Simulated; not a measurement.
Run report: C2H5B3, single-point calculation

C2H5B3 (closo-1,2-C2B3), computed with RKS r2SCANh-D4/def2-TZVP.

The geometry comes from this level: B3LYP-D4/def2-SVP.

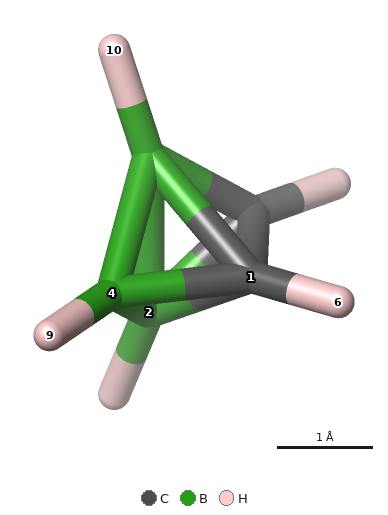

*The structure (stick view, seen at an oblique angle; atoms are numbered from 1 in the order of the input).*

## Input file
```yaml
crystal:
  periodic: [false, false, false]
  atoms:
    - {symbol: C, position_ang: [0.092404, 0.557295, 0.703967]}
    - {symbol: B, position_ang: [0.696688, -0.813846, -0.179538]}
    - {symbol: C, position_ang: [0.694548, 0.632418, -0.674680]}
    - {symbol: B, position_ang: [-0.751844, -0.698434, 0.707095]}
    - {symbol: B, position_ang: [-0.757444, 0.162362, -0.761500]}
    - {symbol: H, position_ang: [0.299381, 1.317729, 1.462381]}
    - {symbol: H, position_ang: [1.503508, -1.693922, -0.176415]}
    - {symbol: H, position_ang: [1.362296, 1.375203, -1.097099]}
    - {symbol: H, position_ang: [-1.452019, -1.287003, 1.469237]}
    - {symbol: H, position_ang: [-1.687518, 0.448198, -1.453428]}
basis:
  gaussian: {orbitals: def2-TZVP, initial_orbitals: start.molden}
hamiltonian: {xc: {name: r2SCANh}, dispersion: d4}
scf: {omitted_lower_state_checks: [starts]}
output: {orbitals: {seedname: orbitals}}
```

Run on 4 threads of Arm Neoverse V2, 23 GiB of memory available, shared host.

Command:
```bash
dft run in.yaml --threads 4 --pin off --events-out ev --progress --plain --max-ram 3916MiB
```

## Output
```
Functional definition: r2SCANh
  name "r2SCANh"
  cite "Bursch, Neugebauer, Ehlert & Grimme, J. Chem. Phys. 156, 134105 (2022) doi:10.1063/5.0086040"
  cite "Furness, Kaplan, Ning, Perdew & Sun, J. Phys. Chem. Lett. 11, 8208 (2020) doi:10.1021/acs.jpclett.0c02405"
  cite "Furness, Kaplan, Ning, Perdew & Sun, J. Phys. Chem. Lett. 11, 9248 (2020) doi:10.1021/acs.jpclett.0c03077"
  parent r2scan
  parameter a = 0.1
  parameter k0 = 0.174
  parameter k1 = 0.065
  parameter a1 = 4.9479
  exchange = (1 - a)*r2scan_x(k0 = k0, k1 = k1, a1 = a1) + a*exact_x
  correlation = r2scan_c
these checks for a lower state are left out or cut short: starts
1087 factors; their error is unknown
mean field evaluation 1: about -4181.3363 eV, gradient 4.2e0 eV
mean field evaluation 2: about -4181.3592 eV, gradient 2.1e-2 eV
mean field evaluation 4: about -4181.3525 eV, gradient 2.1e-4 eV
mean field -4181.35249545 eV, -153.6618699851 hartree, gradient 1.3e-5 eV, S^2 0.000000; 0 other end points of the search recorded, 0 dependent functions left out
reference -4181.35250872 eV, -153.6618704728 hartree; 16, 16 occupied and 169, 169 virtual orbitals, 1087 factors
Total energy: -4181.39945127 eV, -153.6635955799 hartree
Checks for a lower state left out: starts
```

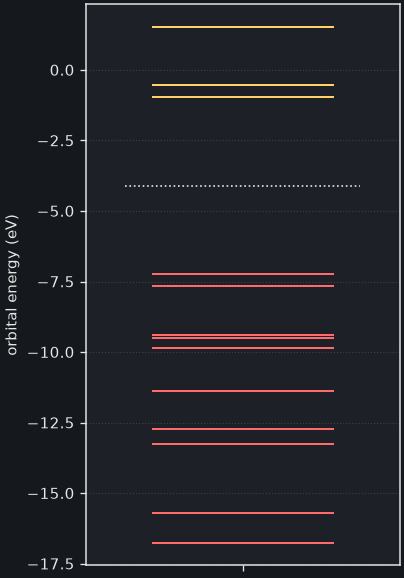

*Orbital energies near the frontier; the dotted line parts filled from empty levels, and levels within 0.02 eV of each other stand side by side.*

Highest filled −7.25 eV, lowest empty −0.97 eV, 6.28 eV apart.

## Key numbers

| quantity | value |
| --- | --- |
| outcome | converged |
| total energy | −4181.3995 eV |
| mean-field energy | −4181.3525 eV |
| dispersion energy | −0.0469 eV |
| SCF solution under orbital rotations | stable |
| HOMO | −7.25 eV |
| LUMO | −0.97 eV |
| wall time | 2.8 s (CPU time 9.8 s) |
| peak memory | 0.34 GiB |
